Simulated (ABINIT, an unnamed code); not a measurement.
# Excitons of AlHO2 (Pnnm) on ever denser meshes, part 2 of 3

Aim: the absorption spectrum of AlHO2 (Pnnm) with electron-hole interaction, and what each part of the kernel does.

ABINIT 10.8.3 and the unnamed code; LDA and many-body steps on it, plane waves. Known limits of the many-body steps: not at the basis limit; coarse k mesh; bindings not settled in the k mesh.

So far. Step 5 (Excitons): The lowest state lies at 7.049 eV, 1.309 eV under the direct gap. Step 6 (Triplet (no exchange term)): The lowest triplet lies at 7.043 eV; without spin-orbit coupling triplets are dark, so no spectrum is read.

### Step 7. Beyond Tamm-Dancoff

Level of this step: Bethe-Salpeter equation on LDA with a scissors shift, plane waves, norm-conserving pseudopotentials (ABINIT).

File run.abi:

```
acell 3*1.0 Angstrom
rprim 
  4.186247000000 0.000000000000 0.000000000000
  0.000000000000 4.734166000000 0.000000000000
  0.000000000000 0.000000000000 2.862746000000
ntypat 3
znucl 13 1 8
natom 8
typat 1 1 2 2 3 3 3 3
xred 
  0.500000000000 0.500000000000 0.500000000000
  0.000000000000 -0.000000000000 0.000000000000
  0.500000000000 -0.000000000000 0.500000000000
  0.000000000000 0.500000000000 0.000000000000
  0.739083000000 0.145168000000 0.500000000000
  0.260917000000 0.854832000000 0.500000000000
  0.760917000000 0.645168000000 0.000000000000
  0.239083000000 0.354832000000 0.000000000000
pp_dirpath "pseudos"
pseudos "Al.upf, H.upf, O.upf"
ecut 36
ngkpt 2 2 4
nshiftk 1
shiftk 0 0 0
kptopt 1
chksymbreak 0
istwfk *1
occopt 1
irdwfk 1
optdriver 99
bs_calctype 1
mbpt_sciss 2.458 eV
bs_loband 9
nband 18
bs_exchange_term 1
bs_coulomb_term 11
bs_coupling 1
bs_algorithm 1
bs_freq_mesh 0 12 0.1 eV
zcut 0.15 eV
ecuteps 3.6
ecutwfn 18
inclvkb 2
irdscr 1
indata_prefix "in"
outdata_prefix "out"
tmpdata_prefix "tmp"
```

Launch:

```console
> OMP_NUM_THREADS=1 mpirun -n 4 abinit run.abi > log
```

Numbers of over 12 decimals in the logs are rounded to 6 here.

Output:

```text
.Version 10.8.3 of ABINIT. v10.8.2 released Aug 2026.

 Symmetries : space group Pn n m (# 58); Bravais oP (primitive ortho.)
[... echo of the input left out ...]
== DATASET  1 ==================================================================
-   mpi_nproc: 4, omp_nthreads: 1 (-1 if OMP is not activated)

--- !DatasetInfo
iteration_state: {dtset: 1, }
dimensions: {natom: 8, nkpt: 12, mband: 18, nsppol: 1, nspinor: 1, nspden: 1, mpw: 1422, }
cutoff_energies: {ecut:  18.0, pawecutdg:  -1.0, }
electrons: {nelect:   3.20000000E+01, charge:   0.00000000E+00, occopt:   1.00000000E+00, tsmear:   1.00000000E-02, }

 Exciton: Calculation of dielectric properties by solving the Bethe-Salpeter equation
 in frequency domain and reciprocal space on a transitions basis set.
 Based on a program developed by L. Reining, V. Olevano, F. Sottile,
 S. Albrecht, and G. Onida. Incorporated in ABINIT by M. Giantomassi.

.Using double precision arithmetic ; gwpc =  8

[... cell and pseudopotentials left out ...]
--------------------------------------------------------------------------------

 ==== K-mesh for the wavefunctions ====
 Number of points in the irreducible wedge :    12
[... list of points left out ...]
 Together with  8 symmetry operations and time-reversal symmetry
 yields    16 points in the full Brillouin Zone.

 ==== Q-mesh for the screening function ====
 Number of points in the irreducible wedge :    12
[... list of points left out ...]
 Together with  8 symmetry operations and time-reversal symmetry
 yields    16 points in the full Brillouin Zone.

 vcoul_init : cutoff-mode = AUXILIARY_FUNCTION
 q-points for optical limit:   1
     1)      0.000010    0.000020    0.000030
 setmesh: FFT mesh size selected  =    30x   32x   24
[...]
q = (  0.000000  1.423844  0.000000) [r.l.u.]
 q = (  0.000000  0.000000  0.860997) [r.l.u.]
 q = (  1.259053  0.000000  0.000000) [r.l.u.]
 q = (  0.000000  1.423844  0.000000) [r.l.u.]
 q = (  0.000000  0.000000  0.860997) [r.l.u.]
 Number of electrons calculated from density =   31.9613; Expected =   32.0000
 average of density, n =  0.083479
 r_s =    1.4194
 omega_plasma =   27.8704 [eV]

. Writing resonant excitonic Hamiltonian on file out_BSR; file size=   0.00 [Gb].
. Writing coupling excitonic Hamiltonian on file out_BSC; file size=   0.00 [Gb].
. Direct diagonalization of the full excitonic Hamiltonian, Matrix size= 512
. Using LAPACK sequential version to solve FHv = ev with H positive definite.
 First excitonic eigenvalue:    7.07 [eV].
 Last  excitonic eigenvalue:   16.30 [eV].

 GW  direct gap       8.36  0.00 [eV]
 EXC direct gap       7.07  0.00 [eV]
 EXC binding energy   1.29  0.00 [eV]

 Excitonic eigenvalues up to the GW energy gap [eV]
257 (  7.07  0.00)
258 (  7.13  0.00)
259 (  7.69  0.00)
260 (  8.02  0.00)
261 (  8.10  0.00)

 Macroscopic dielectric function:
 omega [eV] <KS_RPA_nlf>  <GW_RPA_nlf>  <BSE>
   0.0000   1.7668   0.0000   1.6071   0.0000   1.7246   0.0000
   0.1000   1.7669   0.0003   1.6071   0.0001   1.7247   0.0002
   0.2000   1.7672   0.0006   1.6073   0.0003   1.7249   0.0005
[...]
0.8000   1.7731   0.0024   1.6099   0.0011   1.7297   0.0019
   0.9000   1.7748   0.0027   1.6107   0.0012   1.7311   0.0022

 Writing KS-RPA macroscopic dielectric function without local fields to file: out_RPA_NLF_MDF
 Writing GW-RPA macroscopic dielectric function without local fields to file: out_GW_NLF_MDF
 Writing EXC Macroscopic dielectric function to file: out_EXC_MDF

== END DATASET(S) ==============================================================
================================================================================

 -outvars: echo values of variables after computation  --------
           etotal      0.0000000000E+00
            nband          18
             nkpt          12
          spgroup          58
 [... the other variables as echoed above ...]

 Calculation completed.
```

On 4 MPI ranks of Arm Neoverse N1, shared host.

This step gave:

```
direct gap of the transition levels              : 8.358 eV
transitions in the window                        : 256
lowest state                                     : 7.07 eV
binding of the lowest state below the direct gap : 1.288 eV
Coulomb term of one mesh cell                    : 1.370 eV
```

The binding is 0.94 times the screened Coulomb term of one mesh cell (1.37 eV), so it is not shown settled.

The lowest state lies at 7.070 eV, 1.288 eV under the direct gap.

### Step 8. Dielectric constant by perturbation theory

This step: unnamed code; DFT, LDA, linear response to an electric field, plane waves, PAW.

ε∞ sets how strongly the crystal screens. Perturbation theory gives it with local fields and without a sum over empty bands.

File input.yaml:

```yaml
crystal:
  lattice:
    - [4.186247, 0.0, 0.0]
    - [0.0, 4.734166, 0.0]
    - [0.0, 0.0, 2.862746]
  atoms:
    - { symbol: Al, position: [0.5, 0.5, 0.5] }
    - { symbol: Al, position: [0.0, 0.0, 0.0] }
    - { symbol: H, position: [0.5, 0.0, 0.5] }
    - { symbol: H, position: [0.0, 0.5, 0.0] }
    - { symbol: O, position: [0.739083, 0.145168, 0.5] }
    - { symbol: O, position: [0.260917, 0.854832, 0.5] }
    - { symbol: O, position: [0.760917, 0.645168, 0.0] }
    - { symbol: O, position: [0.239083, 0.354832, 0.0] }
kpoints:
  mp_grid: { grid: [6, 6, 8] }
hamiltonian:
  xc: lda
scf:
  occupations: { method: fixed }
dielectric: {}
```

Launch:

```console
> dft run input.yaml --threads 4 --pin off --max-ram 5529MiB --backend cpu --events-out ev --progress --plain --runs-dir out
```

Output:

```text
Engine: dft, aarch64-unknown-linux-gnu
Pseudopotentials: kind: paw
Pseudopotential: Al, paw, valence charge 3, recommended cutoff 420 eV (normal), Al.paw
Pseudopotential: H, paw, valence charge 1, recommended cutoff 420 eV (normal), H.paw
Pseudopotential: O, paw, valence charge 6, recommended cutoff 420 eV (normal), O.paw
Functional definition: SPW92
  exchange = slater_x
  correlation = pw_c
[...]
site 4:
[...]
site 5:
[...]
site 6:
[...]
0.00000    0.00000   -1.67738
    site 7:
        -2.33397    0.07910    0.00000
         0.13013   -1.98184    0.00000
         0.00000    0.00000   -1.67738
  Z* charge neutrality: 3.880e-3 e pre-enforcement
  solved inside a basis spanned on kpoints, on 6×6×8 k-points, its susceptibility summed on 8×8×12: ε∞ is read to err by 8.9e-3, Z* by 1.1e-2 e (field_mesh: kpoints solves on kpoints); Z* is corrected for what the basis lacks
[key lines of the parts left out:]
SCF converged after 7 iterations
Free energy (F): -3287.330590 eV
Fermi energy:    6.405820 eV
```

The job ended after 66 s (4 threads; peak memory 0.96 GiB).

The field response gives a mean ε∞ of 3.28, which the model screening below takes as its input.

### Step 9. Model screening

This step: ABINIT 10.8.3; Bethe-Salpeter equation on LDA with a scissors shift, plane waves, norm-conserving pseudopotentials.

Changes to run.abi since step 7:

```diff
@@ -32,9 +32,9 @@
 mbpt_sciss 2.458 eV
-bs_loband 9
-nband 18
+bs_loband 7
+nband 22
 bs_exchange_term 1
-bs_coulomb_term 11
-bs_coupling 1
-bs_algorithm 1
-bs_freq_mesh 0 12 0.1 eV
+bs_coulomb_term 21
+bs_coupling 0
+bs_algorithm 2
+bs_freq_mesh 0 14 0.1 eV
 zcut 0.15 eV
@@ -43,3 +43,6 @@
 inclvkb 2
-irdscr 1
+mdf_epsinf 3.27
+irdden 1
+bs_haydock_niter 300
+bs_haydock_tol -0.02 0
 indata_prefix "in"
```

Launch:

```console
> OMP_NUM_THREADS=1 mpirun -n 4 abinit run.abi > log
```

Output:

```text
.Version 10.8.3 of ABINIT. v10.8.2 released Aug 2026.

 Symmetries : space group Pn n m (# 58); Bravais oP (primitive ortho.)
[... echo of the input left out ...]
== DATASET  1 ==================================================================
-   mpi_nproc: 4, omp_nthreads: 1 (-1 if OMP is not activated)

--- !DatasetInfo
iteration_state: {dtset: 1, }
dimensions: {natom: 8, nkpt: 12, mband: 22, nsppol: 1, nspinor: 1, nspden: 1, mpw: 1422, }
cutoff_energies: {ecut:  18.0, pawecutdg:  -1.0, }
[...]
0.1000   2.6016   0.0005   2.3044   0.0002   2.6001   0.0004
   0.2000   2.6021   0.0009   2.3046   0.0005   2.6005   0.0009
[...]
0.8000   2.6113   0.0037   2.3092   0.0018   2.6094   0.0036
   0.9000   2.6139   0.0042   2.3105   0.0021   2.6119   0.0040

== END DATASET(S) ==============================================================
================================================================================

 -outvars: echo values of variables after computation  --------
           etotal      0.0000000000E+00
            nband          22
             nkpt          12
          spgroup          58
 [... the other variables as echoed above ...]

 Calculation completed.
```

Hardware: 4 MPI ranks.

This step gave:

```yaml
direct_gap_of_the_transition_levels: 8.358 eV
transitions_in_the_window: 960
coulomb_term_of_one_mesh_cell: 1.290 eV
```

The ε₂ has structure finer than the step of the table below, so its rows give means over 1 eV, whole bins alone (the curve runs from 0 to 13.9 eV). Peaks (eV: height): BSE 7.2: 3.83, 7.7: 2.38, 9.6: 3.97, 10.1: 6.25, 11.3: 6.74; no electron-hole interaction 8.4: 2.12, 11.6: 2.56, 13.7: 7.83; Kohn-Sham, no shift 5.9: 2.09, 9.1: 2.64, 11.3: 7.95, 12.2: 5.34, 13.3: 4.66.

Mean over the three Cartesian directions of q; broadening 0.15 eV; transition window only. Limits: finite bands, cutoff and mesh; coarse k mesh; exciton not shown settled in the k mesh. ε₂ against photon energy; means over each step:

| photon energy (eV) | BSE | no electron-hole interaction | Kohn-Sham, no shift |
| --- | --- | --- | --- |
| 1 | 0.00453 | 0.00233 | 0.00473 |
| 2 | 0.00979 | 0.00485 | 0.0104 |
| 3 | 0.0168 | 0.00786 | 0.0185 |
| 4 | 0.0278 | 0.0118 | 0.0348 |
| 5 | 0.0505 | 0.0177 | 0.113 |
| 6 | 0.138 | 0.0283 | 1.05 |
| 7 | 1.74 | 0.0588 | 0.369 |
| 8 | 1.08 | 0.707 | 0.732 |
| 9 | 1.14 | 0.708 | 1.52 |
| 10 | 4.10 | 0.244 | 2.75 |
| 11 | 5.04 | 1.23 | 6.24 |
| 12 | 4.59 | 1.93 | 4.61 |
| 13 | 2.78 | 4.67 | 4.23 |

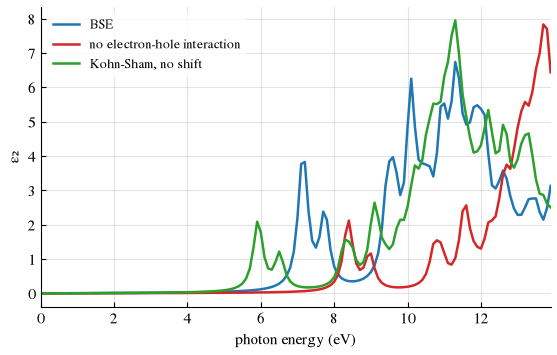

ε₂ against photon energy.

### Step 10. Empty states on the mesh, 4×4×4 mesh, 36 bands

This step: DFT, LDA, plane waves, norm-conserving pseudopotentials.

Changes to run.abi since step 9:

```diff
@@ -21,28 +21,15 @@
 ecut 36
-ngkpt 2 2 4
+ngkpt 4 4 4
 nshiftk 1
-shiftk 0 0 0
-kptopt 1
+shiftk 0.11 0.21 0.31
+kptopt 3
 chksymbreak 0
+iscf -2
+irdden 1
 istwfk *1
-occopt 1
-irdwfk 1
-optdriver 99
-bs_calctype 1
-mbpt_sciss 2.458 eV
-bs_loband 7
-nband 22
-bs_exchange_term 1
-bs_coulomb_term 21
-bs_coupling 0
-bs_algorithm 2
-bs_freq_mesh 0 14 0.1 eV
-zcut 0.15 eV
-ecuteps 3.6
-ecutwfn 18
-inclvkb 2
-mdf_epsinf 3.27
-irdden 1
-bs_haydock_niter 300
-bs_haydock_tol -0.02 0
+nband 36
+nbdbuf 4
+tolwfr 1e-09
+nstep 60
+prtvol 0
 indata_prefix "in"
```

Output:

```text
.Version 10.8.3 of ABINIT. v10.8.2 released Aug 2026.

 Symmetries : space group Pn n m (# 58); Bravais oP (primitive ortho.)
[... echo of the input left out ...]
== DATASET  1 ==================================================================
-   mpi_nproc: 4, omp_nthreads: 1 (-1 if OMP is not activated)

--- !DatasetInfo
iteration_state: {dtset: 1, }
dimensions: {natom: 8, nkpt: 64, mband: 36, nsppol: 1, nspinor: 1, nspden: 1, mpw: 3976, }
cutoff_energies: {ecut:  36.0, pawecutdg:  -1.0, }
[...]
0.39232    0.49695    0.50333    0.55584    0.60007    0.64681    0.68151    0.69337
   0.70125    0.72394    0.73696    0.76752    0.79569    0.83676    0.85305    0.86646
   0.90090    0.91940    1.03438    1.03801
 prteigrs : prtvol=0 or 1, do not print more k-points.

== END DATASET(S) ==============================================================
================================================================================

 -outvars: echo values of variables after computation  --------
            nband          36
             nkpt          64
          spgroup          58
 [... the other variables as echoed above ...]

 Calculation completed.
```

Numbers from this step:

```
gap                                                           : 6.281 eV
k of the valence top                                          : 0.0275, 0.0525, 0.0775
k of the conduction bottom                                    : 0.0275, 0.0525, 0.0775
least direct gap                                              : 6.281 eV
k points computed                                             : 64
lowest point of the top converged band, above the valence top : 17.85 eV
```

On this mesh the gap is 6.281 eV.

### Step 11. Denser, shifted k mesh (4×4×4)

This step: Bethe-Salpeter equation on LDA with a scissors shift, plane waves, norm-conserving pseudopotentials.

Changes to run.abi since step 10:

```diff
@@ -26,10 +26,23 @@
 chksymbreak 0
-iscf -2
+istwfk *1
+occopt 1
+irdwfk 1
+optdriver 99
+bs_calctype 1
+mbpt_sciss 2.458 eV
+bs_loband 7
+nband 22
+bs_exchange_term 1
+bs_coulomb_term 21
+bs_coupling 0
+bs_algorithm 2
+bs_freq_mesh 0 15 0.1 eV
+zcut 0.15 eV
+ecuteps 3
+ecutwfn 18
+inclvkb 2
+mdf_epsinf 3.27
 irdden 1
-istwfk *1
-nband 36
-nbdbuf 4
-tolwfr 1e-09
-nstep 60
-prtvol 0
+bs_haydock_niter 300
+bs_haydock_tol -0.02 0
 indata_prefix "in"
```

Output:

```text
.Version 10.8.3 of ABINIT. v10.8.2 released Aug 2026.

 Symmetries : space group Pn n m (# 58); Bravais oP (primitive ortho.)
[... echo of the input left out ...]
== DATASET  1 ==================================================================
-   mpi_nproc: 4, omp_nthreads: 1 (-1 if OMP is not activated)

--- !DatasetInfo
iteration_state: {dtset: 1, }
dimensions: {natom: 8, nkpt: 64, mband: 22, nsppol: 1, nspinor: 1, nspden: 1, mpw: 1416, }
cutoff_energies: {ecut:  18.0, pawecutdg:  -1.0, }
[...]
0.1000   2.5357   0.0004   2.2578   0.0002   2.5446   0.0004
   0.2000   2.5361   0.0008   2.2580   0.0004   2.5450   0.0008
[...]
0.8000   2.5440   0.0032   2.2622   0.0017   2.5530   0.0032
   0.9000   2.5463   0.0036   2.2634   0.0019   2.5553   0.0037

== END DATASET(S) ==============================================================
================================================================================

 -outvars: echo values of variables after computation  --------
           etotal      0.0000000000E+00
            nband          22
             nkpt          64
          spgroup          58
 [... the other variables as echoed above ...]

 Calculation completed.
```

This step gave:

```yaml
direct_gap_of_the_transition_levels: 8.739 eV
transitions_in_the_window: 3840
coulomb_term_of_one_mesh_cell: 0.8129 eV
```

The ε₂ has structure finer than the step of the table below, so its rows give means over 1 eV, whole bins alone (the curve runs from 0 to 15 eV). Peaks (eV: height): BSE 8.0: 2.74, 8.6: 4.01, 9.4: 3.20, 10.7: 6.18; no electron-hole interaction 13.9: 5.41; Kohn-Sham, no shift 11.5: 5.42, 12.9: 5.32.

Mean over the three Cartesian directions of q; broadening 0.15 eV; transition window only. Limits: finite bands, cutoff and mesh; coarse k mesh; exciton not shown settled in the k mesh. Table of ε₂ by photon energy; means over each step:

| photon energy (eV) | BSE | no electron-hole interaction | Kohn-Sham, no shift |
| --- | --- | --- | --- |
| 1 | 0.00409 | 0.00210 | 0.00407 |
| 2 | 0.00872 | 0.00438 | 0.00870 |
| 3 | 0.0146 | 0.00703 | 0.0147 |
| 4 | 0.0231 | 0.0103 | 0.0241 |
| 5 | 0.0374 | 0.0149 | 0.0440 |
| 6 | 0.0679 | 0.0218 | 0.248 |
| 7 | 0.193 | 0.0346 | 0.632 |
| 8 | 1.66 | 0.0834 | 1.19 |
| 9 | 3.24 | 0.425 | 1.42 |
| 10 | 2.94 | 1.02 | 3.29 |
| 11 | 5.17 | 1.21 | 4.76 |
| 12 | 3.88 | 2.46 | 4.71 |
| 13 | 2.83 | 4.03 | 4.63 |
| 14 | 2.67 | 5.11 | 2.96 |

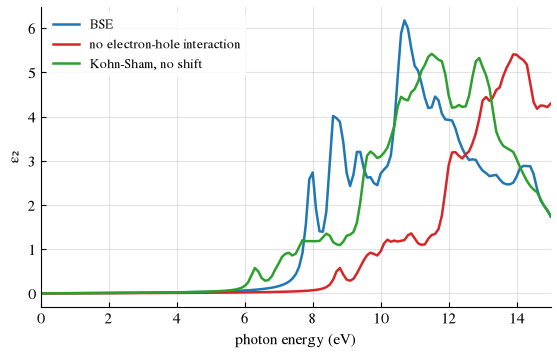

ε₂, plotted against photon energy.

### Step 12. Empty states on the mesh, 4×4×6 mesh, 36 bands

This step: DFT, LDA, plane waves, norm-conserving pseudopotentials.

Changes to run.abi since step 11:

```diff
@@ -21,3 +21,3 @@
 ecut 36
-ngkpt 4 4 4
+ngkpt 4 4 6
 nshiftk 1
@@ -26,23 +26,10 @@
 chksymbreak 0
+iscf -2
+irdden 1
 istwfk *1
-occopt 1
-irdwfk 1
-optdriver 99
-bs_calctype 1
-mbpt_sciss 2.458 eV
-bs_loband 7
-nband 22
-bs_exchange_term 1
-bs_coulomb_term 21
-bs_coupling 0
-bs_algorithm 2
-bs_freq_mesh 0 15 0.1 eV
-zcut 0.15 eV
-ecuteps 3
-ecutwfn 18
-inclvkb 2
-mdf_epsinf 3.27
-irdden 1
-bs_haydock_niter 300
-bs_haydock_tol -0.02 0
+nband 36
+nbdbuf 4
+tolwfr 1e-09
+nstep 60
+prtvol 0
 indata_prefix "in"
```

Output:

```text
.Version 10.8.3 of ABINIT. v10.8.2 released Aug 2026.

 Symmetries : space group Pn n m (# 58); Bravais oP (primitive ortho.)
[... echo of the input left out ...]
== DATASET  1 ==================================================================
-   mpi_nproc: 4, omp_nthreads: 1 (-1 if OMP is not activated)

--- !DatasetInfo
iteration_state: {dtset: 1, }
dimensions: {natom: 8, nkpt: 96, mband: 36, nsppol: 1, nspinor: 1, nspden: 1, mpw: 3973, }
cutoff_energies: {ecut:  36.0, pawecutdg:  -1.0, }
[...]
0.38697    0.49059    0.49886    0.55163    0.60222    0.64771    0.68263    0.69734
   0.70513    0.72454    0.73710    0.77054    0.80571    0.84147    0.85377    0.86484
   0.90196    0.91556    1.02103    1.03783
 prteigrs : prtvol=0 or 1, do not print more k-points.

== END DATASET(S) ==============================================================
================================================================================

 -outvars: echo values of variables after computation  --------
            nband          36
             nkpt          96
          spgroup          58
 [... the other variables as echoed above ...]

 Calculation completed.
```

Numbers from this step:

- gap: 6.118 eV
- k of the valence top: 0.0275, 0.0525, 0.0517
- k of the conduction bottom: 0.0275, 0.0525, 0.0517
- least direct gap: 6.118 eV
- k points computed: 96
- lowest point of the top converged band, above the valence top: 17.94 eV

On this mesh the gap is 6.118 eV.

(Continued in part 3 of 3.)

[Paths, hosts, dates, memory and timing lines, banners, echoed tables and standing remarks are left out of the program output.]

[Logs are printed without paths, hosts, clocks, repeated set-up lines and the standing remarks that a program may print on its own settings, such as how far it seeks lower states.]

[Runs of the session that timed out or met a known fault of the program may be left out.]

[Hosts, paths, dates, database ids (printed as entryN), source tags and the programs' standing remarks are cut or masked in the printed files.]

[G0W0 gaps are taken among the corrected bands and points alone; a level outside them can change the order at an edge.]

[Where the unnamed code stands beside ABINIT at settings called matched, ABINIT's density can come from a denser mesh and the files from another edition; pairs whose starting gaps differed by over 0.03 eV were left out, so agreement reads better than it is.]
